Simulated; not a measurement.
# Ta_Zn (0) in a 54-atom cell of ZnS (F-43m)

How does the lattice of ZnS (F-43m) respond to Ta_Zn at charge 0, and which states lie at the filling edge? The model is a cell of 54 host atoms with 1 Zn taken out and 1 Ta put in.

Method: plane-wave PAW DFT, r2SCAN; relaxation and single points of a defect supercell.

### Step 1. Set-up

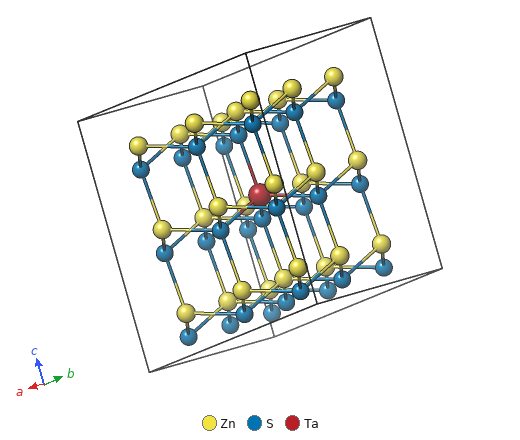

Start, viewed slightly off an axis; zinc yellow, sulfur blue, tantalum red.

The cell holds 54 atoms: 26 Zn, 27 S and 1 Ta. Cell: a = 11.435 Å, b = 11.435 Å, c = 11.435 Å, α = 60.0°, β = 60.0°, γ = 60.0°. It derives from ZnS (space group F-43m). Nearest the centre at fractional (0.667, 0.333, 0.667): Ta47 at 0.00 Å, S22 at 2.33 Å, S40 at 2.33 Å, S24 at 2.33 Å, S28 at 2.33 Å, Zn43 at 3.81 Å, Zn35 at 3.81 Å, Zn11 at 3.81 Å.

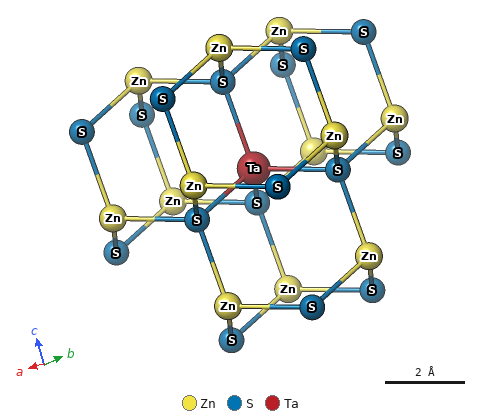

The atoms within 5 Å of the centre.

As a file:

```xyz
54
Lattice="0.0000 8.0855 8.0855 8.0855 0.0000 8.0855 8.0855 8.0855 0.0000" Properties=species:S:1:pos:R:3 pbc="T T T"
Zn    0.0000    0.0000    0.0000
S     4.0427    4.0427    4.0427
Zn    2.6952    2.6952    0.0000
S     6.7379    6.7379    4.0427
Zn    5.3903    5.3903    0.0000
S     9.4331    9.4331    4.0427
Zn    2.6952    0.0000    2.6952
S     6.7379    4.0427    6.7379
Zn    5.3903    2.6952    2.6952
S     9.4331    6.7379    6.7379
Zn    8.0855    5.3903    2.6952
S    12.1282    9.4331    6.7379
Zn    5.3903    0.0000    5.3903
S     9.4331    4.0427    9.4331
Zn    8.0855    2.6952    5.3903
S    12.1282    6.7379    9.4331
Zn   10.7806    5.3903    5.3903
S    14.8234    9.4331    9.4331
Zn    0.0000    2.6952    2.6952
S     4.0427    6.7379    6.7379
Zn    2.6952    5.3903    2.6952
S     6.7379    9.4331    6.7379
Zn    5.3903    8.0855    2.6952
S     9.4331   12.1282    6.7379
Zn    2.6952    2.6952    5.3903
S     6.7379    6.7379    9.4331
Zn    5.3903    5.3903    5.3903
S     9.4331    9.4331    9.4331
Zn    8.0855    8.0855    5.3903
S    12.1282   12.1282    9.4331
Zn    5.3903    2.6952    8.0855
S     9.4331    6.7379   12.1282
Zn    8.0855    5.3903    8.0855
S    12.1282    9.4331   12.1282
Zn   10.7806    8.0855    8.0855
S    14.8234   12.1282   12.1282
Zn    0.0000    5.3903    5.3903
S     4.0427    9.4331    9.4331
Zn    2.6952    8.0855    5.3903
S     6.7379   12.1282    9.4331
Zn    5.3903   10.7806    5.3903
S     9.4331   14.8234    9.4331
Zn    2.6952    5.3903    8.0855
S     6.7379    9.4331   12.1282
Zn    5.3903    8.0855    8.0855
S     9.4331   12.1282   12.1282
Ta    8.0855   10.7806    8.0855
S    12.1282   14.8234   12.1282
Zn    5.3903    5.3903   10.7806
S     9.4331    9.4331   14.8234
Zn    8.0855    8.0855   10.7806
S    12.1282   12.1282   14.8234
Zn   10.7806   10.7806   10.7806
S    14.8234   14.8234   14.8234
```

Screening for the image-charge correction: ε∞ = 6.09, ε0 = 9.21, computed on the host (DFPT, PBEsol, on the r2SCAN cell), and a cell off the functional's own equilibrium shifts the ionic part.

The cell's shortest repeat is 11.4 Å.

The total moment is held at 1 μB.

### Step 2. Relaxing the atoms, r2SCAN

Each atom starts 0.05 Å or so off its site in a random direction: a symmetric start keeps its symmetry, and would miss off-centre moves and Jahn–Teller distortions. Forces are taken at one point at (¼, ¼, ¼). The electron count is odd, so at least one spin is unpaired; this run locks the moment at 1 μB.

q0_M1.relax/input.yaml reads:

```yaml
crystal:
  lattice:
    - [0.0, 2.69516123, 2.69516123]
    - [2.69516123, 0.0, 2.69516123]
    - [2.69516123, 2.69516123, 0.0]
  atoms:
    - { symbol: Zn, position: [0.0, 0.0, 0.0] }
    - { symbol: S, position: [0.75, 0.75, 0.75] }
  supercell: [3, 3, 3]
  defects: [{ substitution: { at: 46, symbol: Ta } }]
basis:
  ecutwfc: 500
  xc_grid: 2
hamiltonian:
  xc: r2scan
  pseudopotentials: { kind: paw, paw: { folder: soft_1 } }
kpoints:
  mp_grid: { grid: [1, 1, 1], shift: [0.25, 0.25, 0.25] }
magnetization:
  spin_polarized: true
  initial_magnetization: 1
  spin_locking: { lock_magnetization: hard }
scf:
  occupations: { method: fixed }
  max_iter: 80
output:
  forces: true
  charged_corrections: { epsilon: 6.09, static_epsilon: 9.21 }
relax:
  f_tol: 0.02
  max_steps: 80
  random_displacement: { amplitude: 0.05, seed: 7976 }
checkpoint:
  write: "../q0_M1.relax.run"
  compress: false
  write_wavefunctions: true
  write_every: 100000
```

Launch:

```
$ dft run input.yaml --threads 8 --pin off --max-ram 15073MiB --backend cpu --events-out ev --progress --plain --runs-dir out
```

Numbers of over 12 decimals in the logs are rounded to 6 here.

What it wrote:

```text
[... repeated set-up lines and file paths are left out, and long positions are rounded to six places ...]
Warning: This run holds its total moment fixed (magnetization.spin_locking.lock_magnetization: hard) and mixes its density by anderson or broyden (scf.mixing.algorithm, typed or taken by auto). [...]
Engine: dft, x86_64-unknown-linux-gnu
Pseudopotentials: kind: paw
Pseudopotential: Zn, paw, valence charge 12, recommended cutoff 500 eV (meta_gga), soft_1/Zn.paw
Pseudopotential: S, paw, valence charge 6, recommended cutoff 500 eV (meta_gga), soft_1/S.paw
Pseudopotential: Ta, paw, valence charge 13, recommended cutoff 500 eV (meta_gga), soft_1/Ta.paw
Functional definition: r2SCAN
  parameter k0 = 0.174
  parameter k1 = 0.065
  parameter a1 = 4.9479
  exchange = r2scan_x(k0 = k0, k1 = k1, a1 = a1)
  correlation = r2scan_c
Crystal: 54 atoms, lattice volume = 1057.178 Å³
Basis set: ecut = 500 eV, 26813 PW (Γ), exchange–correlation on 180×180×180 points (8 copies of the dense FFT grid, shifted against one another)
Bands: 298, of which v1, the nominal top of the filled ones, is band 244 counted from 1 (243 counted from 0)
Symmetry: 1 space group operations
k-points: 1
Non-local potential: Zn, projectors of the file, l = 0: 2, l = 1: 2, l = 2: 3, l = 3: 1
Non-local potential: S, projectors of the file, l = 0: 2, l = 1: 2, l = 2: 1
Non-local potential: Ta, projectors of the file, l = 0: 3, l = 1: 2, l = 2: 2, l = 3: 1
PAW form: soft (Blöchl's): semilocal exchange-correlation on the pseudo side does not see the compensation charge
PAW frozen core: Zn, regenerated for the run's functional (the file was generated under x = pbe(κ = 0.804, μ = 0.219515), c = pbe(β = 0.066725))
PAW frozen core: S, regenerated for the run's functional (the file was generated under x = pbe(κ = 0.804, μ = 0.219515), c = pbe(β = 0.066725))
PAW frozen core: Ta, regenerated for the run's functional (the file was generated under x = pbe(κ = 0.804, μ = 0.219515), c = pbe(β = 0.066725))
PAW one-centre angular grid: Zn, 590 points (default); XC on 160 Gauss nodes
PAW one-centre angular grid: S, 302 points (default); XC on 160 Gauss nodes
PAW one-centre angular grid: Ta, 590 points (default); XC on 160 Gauss nodes
Initial density: superposition of atomic densities (chi_scale 0.1, normalization cell, long waves kept (reshape's long-wave potential 0.06 eV rms))
Starting moments: Σ|m| = 1 μB on 54 of 54 sites
Initial wavefunctions: pseudopotential atomic-orbital guess
Functional: x = r2scan, c = r2scan; τ floored in thin density (d = 2e-4 eV/Å³)
SCF iter   1: F=—  HF=-120919.378830 eV  |F-HF|=—  |Δ(HF+E_count)|=         —  Δρ=2.80e-2 (↑2.78e-2 ↓2.80e-2)  dr2=2.93e1  dr2_τ=2.66e-1  dr2_m=1.62e-1  M=1.000 μB ∫|m|=1.040 μB  β_m=1.20  ethr=3.10e-3  ⟨swp⟩=5.0  Hψ=2170  notcnv=0  defer=102
preconditioner: auto → Resta (q_TF=auto, 2.398 Å⁻¹)  ε∞=5.7  [insulator: Δε(μ)=0.034 eV  Ē_g=11.557 eV  n_scr=258 (ndim 8)  ℏωp=25.0 eV  f_vac=0.000  ε∞_Penn≈5.7]
spin=Collinear: Resta preconditioning applied to the charge; magnetization (m = ρ↑ − ρ↓) channel mixes plain (no charge-response kernel on spin).
SCF iter   2: F=—  HF=-120916.485557 eV  |F-HF|=—  |Δ(HF+E_count)|=    2.89e0  Δρ=1.63e-2 (↑1.63e-2 ↓1.60e-2)  dr2=9.10e0  dr2_τ=4.87e-2  dr2_m=4.31e-3  M=1.000 μB ∫|m|=1.197 μB  β_m=1.20  ethr=3.10e-3  ⟨swp⟩=4.0  Hψ=1198  notcnv=0  defer=101  κ⁻¹=1.0e0(r=1)
SCF iter   3: F=—  HF=-120916.121157 eV  |F-HF|=—  |Δ(HF+E_count)|=   3.64e-1  Δρ=7.49e-3 (↑7.31e-3 ↓7.49e-3)  dr2=1.99e0  dr2_τ=9.00e-3  dr2_m=3.64e-3  M=1.000 μB ∫|m|=1.302 μB  β_m=1.20  ethr=1.87e-3  ⟨swp⟩=2.5  Hψ=906  notcnv=0  defer=105  κ⁻¹=5.2e-2(r=2)
SCF iter   4: F=—  HF=-120916.113963 eV  |F-HF|=—  |Δ(HF+E_count)|=   7.19e-3  Δρ=3.17e-3 (↑3.05e-3 ↓3.17e-3)  dr2=4.42e-1  dr2_τ=1.29e-3  dr2_m=2.22e-3  M=1.000 μB ∫|m|=1.314 μB  β_m=1.20  ethr=4.09e-4  ⟨swp⟩=2.5  Hψ=898  notcnv=0  defer=105  κ⁻¹=1.5e-2(r=3)
SCF iter   5: F=—  HF=-120916.169524 eV  |F-HF|=—  |Δ(HF+E_count)|=   5.56e-2  Δρ=1.42e-3 (↑1.42e-3 ↓1.23e-3)  dr2=6.11e-2  dr2_τ=3.95e-4  dr2_m=1.08e-3  M=1.000 μB ∫|m|=1.286 μB  β_m=1.20  ethr=9.08e-5  ⟨swp⟩=3.0  Hψ=1067  notcnv=0  defer=105  κ⁻¹=3.7e-3(r=4)
SCF iter   6: F=—  HF=-120916.179958 eV  |F-HF|=—  |Δ(HF+E_count)|=   1.04e-2  Δρ=1.10e-3 (↑9.91e-4 ↓1.10e-3)  dr2=3.07e-2  dr2_τ=1.04e-4  dr2_m=8.66e-5  M=1.000 μB ∫|m|=1.275 μB  β_m=1.20  ethr=1.25e-5  ⟨swp⟩=3.0  Hψ=990  notcnv=0  defer=105  κ⁻¹=4.9e-4(r=5)
SCF iter   7: F=—  HF=-120916.181582 eV  |F-HF|=—  |Δ(HF+E_count)|=   1.62e-3  Δρ=6.42e-4 (↑6.42e-4 ↓5.00e-4)  dr2=9.55e-3  dr2_τ=5.39e-5  dr2_m=1.91e-4  M=1.000 μB ∫|m|=1.271 μB  β_m=1.20  ethr=6.30e-6  ⟨swp⟩=2.0  Hψ=505  notcnv=0  defer=105  κ⁻¹=3.8e-4(r=6)
SCF iter   8: F=—  HF=-120916.183817 eV  |F-HF|=—  |Δ(HF+E_count)|=   2.23e-3  Δρ=2.02e-4 (↑1.77e-4 ↓2.02e-4)  dr2=1.15e-3  dr2_τ=8.53e-6  dr2_m=7.06e-6  M=1.000 μB ∫|m|=1.267 μB  β_m=1.20  ethr=1.96e-6  ⟨swp⟩=2.0  Hψ=1087  notcnv=0  defer=105  κ⁻¹=1.9e-5(r=7)
SCF iter   9: F=—  HF=-120916.184351 eV  |F-HF|=—  |Δ(HF+E_count)|=   5.34e-4  Δρ=1.53e-4 (↑1.32e-4 ↓1.53e-4)  dr2=6.65e-4  dr2_τ=2.50e-6  dr2_m=3.88e-6  M=1.000 μB ∫|m|=1.265 μB  β_m=1.20  ethr=2.37e-7  ⟨swp⟩=2.0  Hψ=984  notcnv=0  defer=105  κ⁻¹=6.9e-6(r=8)
SCF iter  10: F=—  HF=-120916.184866 eV  |F-HF|=—  |Δ(HF+E_count)|=   5.15e-4  Δρ=8.47e-5 (↑6.68e-5 ↓8.47e-5)  dr2=2.02e-4  dr2_τ=6.21e-7  dr2_m=2.47e-6  M=1.000 μB ∫|m|=1.260 μB  β_m=1.20  ethr=1.36e-7  ⟨swp⟩=3.0  Hψ=992  notcnv=0  defer=105  κ⁻¹=2.3e-6(r=8)
SCF iter  11: F=—  HF=-120916.184831 eV  |F-HF|=—  |Δ(HF+E_count)|=   3.50e-5  Δρ=5.70e-5 (↑4.20e-5 ↓5.70e-5)  dr2=9.18e-5  dr2_τ=3.49e-7  dr2_m=1.36e-6  M=1.000 μB ∫|m|=1.257 μB  β_m=1.20  ethr=4.14e-8  ⟨swp⟩=3.0  Hψ=988  notcnv=0  defer=105  κ⁻¹=7.0e-6(r=8)
SCF iter  12: F=—  HF=-120916.184838 eV  |F-HF|=—  |Δ(HF+E_count)|=   6.59e-6  Δρ=4.48e-5 (↑3.48e-5 ↓4.48e-5)  dr2=4.72e-5  dr2_τ=1.62e-7  dr2_m=7.57e-7  M=1.000 μB ∫|m|=1.254 μB  β_m=1.20  ethr=1.89e-8  ⟨swp⟩=3.0  Hψ=988  notcnv=0  defer=105  κ⁻¹=8.8e-6(r=8)
SCF iter  13: F=—  HF=-120916.184867 eV  |F-HF|=—  |Δ(HF+E_count)|=   2.94e-5  Δρ=4.07e-5 (↑3.23e-5 ↓4.07e-5)  dr2=3.96e-5  dr2_τ=1.09e-7  dr2_m=5.24e-7  M=1.000 μB ∫|m|=1.252 μB  β_m=1.20  ethr=9.68e-9  ⟨swp⟩=3.0  Hψ=988  notcnv=0  defer=105  κ⁻¹=4.3e-5(r=8)
SCF iter  14: F=—  HF=-120916.184872 eV  |F-HF|=—  |Δ(HF+E_count)|=   4.73e-6  Δρ=2.18e-5 (↑1.53e-5 ↓2.18e-5)  dr2=1.19e-5  dr2_τ=5.53e-8  dr2_m=2.45e-7  M=1.000 μB ∫|m|=1.249 μB  β_m=1.20  ethr=8.13e-9  ⟨swp⟩=3.0  Hψ=988  notcnv=0  defer=105  κ⁻¹=5.8e-5(r=8)
[...]
relax step   4: F+E_penalty+E_count = -120916.86602835 eV  Δ(F+E_penalty+E_count) = +1.769e-3 eV  max|allowed force component| = 7.969e-2 eV/Å  Δτ_max = 0.0229 Å  (14 SCF iters, rejected (line search))
relax step   5: F+E_penalty+E_count = -120916.86946998 eV  Δ(F+E_penalty+E_count) = -1.673e-3 eV  max|allowed force component| = 1.252e-2 eV/Å  Δτ_max = 0.0109 Å  (11 SCF iters, accepted)
SCF iter   1: F=—  HF=-120916.868526 eV  |F-HF|=—  |Δ(HF+E_count)|=         —  Δρ=6.44e-5 (↑6.44e-5 ↓5.72e-5)  dr2=6.70e-5  dr2_τ=1.41e-4  dr2_m=4.78e-6  M=1.000 μB ∫|m|=1.568 μB  β_m=1.20  ethr=1.21e-7  ⟨swp⟩=5.0  Hψ=1484  notcnv=0  defer=105
SCF iter   2: F=—  HF=-120916.869505 eV  |F-HF|=—  |Δ(HF+E_count)|=   9.79e-4  Δρ=4.18e-5 (↑4.18e-5 ↓4.15e-5)  dr2=3.15e-5  dr2_τ=2.97e-7  dr2_m=6.62e-8  M=1.000 μB ∫|m|=1.567 μB  β_m=1.20  ethr=1.38e-8  ⟨swp⟩=3.0  Hψ=1141  notcnv=0  defer=104  κ⁻¹=1.0e0(r=1)
SCF iter   3: F=—  HF=-120916.869508 eV  |F-HF|=—  |Δ(HF+E_count)|=   3.44e-6  Δρ=2.83e-5 (↑2.77e-5 ↓2.83e-5)  dr2=1.47e-5  dr2_τ=1.28e-7  dr2_m=1.31e-8  M=1.000 μB ∫|m|=1.567 μB  β_m=1.20  ethr=6.48e-9  ⟨swp⟩=2.0  Hψ=981  notcnv=0  defer=104  κ⁻¹=2.2e-2(r=2)
SCF iter   4: F=—  HF=-120916.869512 eV  |F-HF|=—  |Δ(HF+E_count)|=   4.17e-6  Δρ=5.33e-6 (↑5.03e-6 ↓5.33e-6)  dr2=1.10e-6  dr2_τ=7.71e-9  dr2_m=1.47e-8  M=1.000 μB ∫|m|=1.568 μB  β_m=1.20  ethr=3.01e-9  ⟨swp⟩=2.0  Hψ=985  notcnv=0  defer=104  κ⁻¹=1.0e-3(r=3)
SCF iter   5: F=—  HF=-120916.869513 eV  |F-HF|=—  |Δ(HF+E_count)|=   3.84e-7  Δρ=3.14e-6 (↑3.04e-6 ↓3.14e-6)  dr2=4.24e-7  dr2_τ=2.25e-9  dr2_m=5.24e-9  M=1.000 μB ∫|m|=1.568 μB  β_m=1.20  ethr=2.26e-10  ⟨swp⟩=2.5  Hψ=986  notcnv=0  defer=104  κ⁻¹=5.0e-4(r=4)
SCF iter   6: F=—  HF=-120916.869513 eV  |F-HF|=—  |Δ(HF+E_count)|=   1.26e-7  Δρ=1.62e-6 (↑1.15e-6 ↓1.62e-6)  dr2=7.32e-8  dr2_τ=4.94e-10  dr2_m=2.86e-9  M=1.000 μB ∫|m|=1.569 μB  β_m=1.20  ethr=2.05e-11  ⟨swp⟩=3.0  Hψ=2193  notcnv=0  κ⁻¹=1.4e-4(r=5)
SCF iter   7: F=-120916.869513 eV  HF=-120916.869513 eV  |F-HF|=3.97e-9  |Δ(HF+E_count)|=   3.39e-8  Δρ=1.04e-6 (↑8.64e-7 ↓1.04e-6)  dr2=3.48e-8  dr2_τ=1.78e-10  dr2_m=4.50e-10  M=1.000 μB ∫|m|=1.569 μB  ethr=1.50e-11  ⟨swp⟩=5.0  Hψ=1583  notcnv=0
SCF 6 converged in 7 iterations: F = -120916.869513 eV  dr2 = 3.48e-8
relax step   6: F+E_penalty+E_count = -120916.86951291 eV  Δ(F+E_penalty+E_count) = -4.293e-5 eV  max|allowed force component| = 2.705e-3 eV/Å  Δτ_max = 0.0021 Å  (7 SCF iters, accepted)
NSCF: frozen V_eff on 1 k-points
the band table was solved once a step of the walk had ended and its energy, with any forces and stress, was formed, with the checks that follow a solve (2669 applications of the Hamiltonian). They found nothing against the state; [...]
iter 1 solved again at ethr=7.17e-12 eV; its pass at ethr=3.10e-3 eV (dr2=3.49e-8 eV) is discarded
SCF iter   1: F=—  HF=-120916.869513 eV  |F-HF|=—  |Δ(HF+E_count)|=         —  Δρ=1.04e-6 (↑8.64e-7 ↓1.04e-6)  dr2=3.48e-8  dr2_τ=1.78e-10  dr2_m=4.52e-10  M=1.000 μB ∫|m|=1.569 μB  β_m=1.20  ethr=7.17e-12  ⟨swp⟩=1.0  Hψ=1656  notcnv=0
SCF iter   2: F=-120916.869513 eV  HF=-120916.869513 eV  |F-HF|=3.27e-9  |Δ(HF+E_count)|=   4.69e-9  Δρ=8.50e-7 (↑7.11e-7 ↓8.50e-7)  dr2=2.46e-8  dr2_τ=1.08e-10  dr2_m=1.95e-10  M=1.000 μB ∫|m|=1.569 μB  ethr=7.16e-12  ⟨swp⟩=3.0  Hψ=1572  notcnv=0
SCF 7 converged in 2 iterations: F = -120916.869513 eV  dr2 = 2.46e-8
NSCF: frozen V_eff on 1 k-points
the band table was solved once a step of the walk had ended and its energy, with any forces and stress, was formed, with the checks that follow a solve (1820 applications of the Hamiltonian). They found nothing against the state; [...]
SCF converged after 2 iterations
Stability not checked: this state was not tested for a lower state beside it, because the mixer in use, unlike msr1, does not test its closes by its own steps (another_mixer; see scf.mixing.algorithm and scf.lower_state_search)
Magnetization: 1.0000 μB (244.0000 up, 243.0000 down)
Absolute magnetization: 1.5902 μB (∫|ρ↑−ρ↓|, with the PAW one-centre terms)
Spin contamination: 0.1925 ħ² per cell (⟨S²⟩ above its minimum at these occupations)
Per-site moments (μB) at R_I (Å): [(-0.000105356, 0.958133), (-0.00440245, 0.953191), (-2.4577456827872502e-5, 0.960078), [... 51 left out ...]
Free energy (F): -120916.869513 eV
Harris-Foulkes:  -120916.869513 eV  (|F-HF|=3.27e-9)
Internal energy: -120916.869513 eV  (E = F + TS)
E sigma→0 (E₀):  -120916.869513 eV
Fermi energy:    8.562945 (↑ 8.242850, ↓ 8.562945) eV
--- Per-component energies (eV) ---
  E_band       = -215.794815
  E_kinetic    = 7067.859353
  E_local      = -59997.437043  (includes V_loc(G=0)·N_el)
  E_nonlocal   = 22403.285259
  E_hartree    = 22922.852936
  E_xc         = -4396.157181
  E_vxc        = -4007.068405  (∫ρ·V_xc dr)
  E_paw        = -74818.312441  (= ΣΔE_a)
  E_vpaw       = -11722.965470  (= ΣTr[D̂ρ^β])
  E_aug_tail   = 0.001850  (compensation charges beyond the density's cutoff)
  E_vtau       = 194.823391  (kinetic-family band-sum trace: ∫τ·v_τ [+ j·A + Jᵃ·Aᵃ] dr)
  E_ewald      = -34090.493968
  E_core_change = -8.468278  (= ΣΔE_core)
  E_smearing   = -0.000000  (= −TS)
  E_closure    = -0.000000  (closes the sum)
  Σ components = -120916.869513   (vs F -120916.869513, Δ=0.00e0)
--- Forces (eV/Å), atoms counted from 1 ---
  atom   1  Zn     0.00026584     0.00003046     0.00000829
  atom   2  S     -0.00047017    -0.00090298    -0.00077104
  [... 8 atoms left out ...]
  atom  11  Zn     0.00000772    -0.00093719    -0.00085561
  [... 10 atoms left out ...]
  atom  22  S      0.00048282    -0.00156319     0.00019433
  [... 1 atom left out ...]
  atom  24  S      0.00131155    -0.00057335     0.00099595
  atom  25  Zn    -0.00018971     0.00271743    -0.00015671
  [... 2 atoms left out ...]
  atom  28  S      0.00010170    -0.00000760    -0.00057450
  [... 6 atoms left out ...]
  atom  35  Zn     0.00091022     0.00070301    -0.00003864
  [... 4 atoms left out ...]
  atom  40  S      0.00045316     0.00008010     0.00128814
  [... 2 atoms left out ...]
  atom  43  Zn    -0.00134830    -0.00065239    -0.00170081
  [... 3 atoms left out ...]
  atom  47  Ta    -0.00020887    -0.00221223     0.00036477
  [... 5 atoms left out ...]
  atom  53  Zn    -0.00065254     0.00097578    -0.00005867
  [... 1 atom left out ...]
  max |Σ_I F_I| component: 1.81e-4 eV/Å
--- Band table (eV) ---
  k-point 0 ↑: bands = ["-61.8070", "-28.1531", "-27.9342", "-27.5681", [... 290 left out ...] "12.8944", "12.9316", "12.9415", "13.1183"]
  k-point 0 ↓: bands = ["-61.5092", "-27.4841", "-27.4242", "-27.3676", [... 290 left out ...] "12.9026", "12.9444", "12.9678", "13.1191"]
--- Relaxed structure (6 steps of the walk, 5 accepted, 0 SCFs on fresh bases) ---
  F+E_penalty+E_count = -120916.86951291 eV   max|allowed force component| = 2.705e-3 eV/Å
  atoms:
    - { symbol: Zn, position: [-0.000291, -0.000785, 0.000323] }
    - { symbol: S, position: [0.249586, 0.249683, 0.250176] }
    [... 8 atoms left out ...]
    - { symbol: Zn, position: [0.001276, 0.332339, 0.668092] }
    [... 10 atoms left out ...]
    - { symbol: S, position: [0.580762, 0.247643, 0.581348] }
    [... 1 atom left out ...]
    - { symbol: S, position: [0.583273, 0.248193, 0.920120] }
    - { symbol: Zn, position: [0.333178, 0.331380, 0.002667] }
    [... 2 atoms left out ...]
    - { symbol: S, position: [0.581566, 0.590016, 0.582220] }
    [... 6 atoms left out ...]
    - { symbol: Zn, position: [0.330277, 0.668558, 0.667074] }
    [... 4 atoms left out ...]
    - { symbol: S, position: [0.919465, 0.248165, 0.583907] }
    [... 2 atoms left out ...]
    - { symbol: Zn, position: [0.667517, 0.332392, 0.001868] }
    [... 3 atoms left out ...]
    - { symbol: Ta, position: [0.665100, 0.335420, 0.665755] }
    [... 5 atoms left out ...]
    - { symbol: Zn, position: [0.666662, 0.669676, 0.667324] }
    [... 1 atom left out ...]
```

Wall time 6.6 min (8 threads of Intel Xeon Platinum 8259CL at 2.50GHz (Skylake/Cascade Lake), shared host); peak memory 5.2 GiB.

(Continued in part 2 of 2.)

[Logs are printed without paths, hosts, clocks, repeated set-up lines and the standing remarks that a program may print on its own settings, such as how far it seeks lower states.]

[Hosts, paths, dates, database ids (printed as entryN), source tags and the programs' standing remarks are cut or masked in the printed files.]

[A defect's name tells the site on which it was built; relaxed atoms can leave that site.]

[For some hosts the program warned that the k-mesh of the response run may be too coarse for force constants and the static dielectric constant; such warnings are not shown here.]
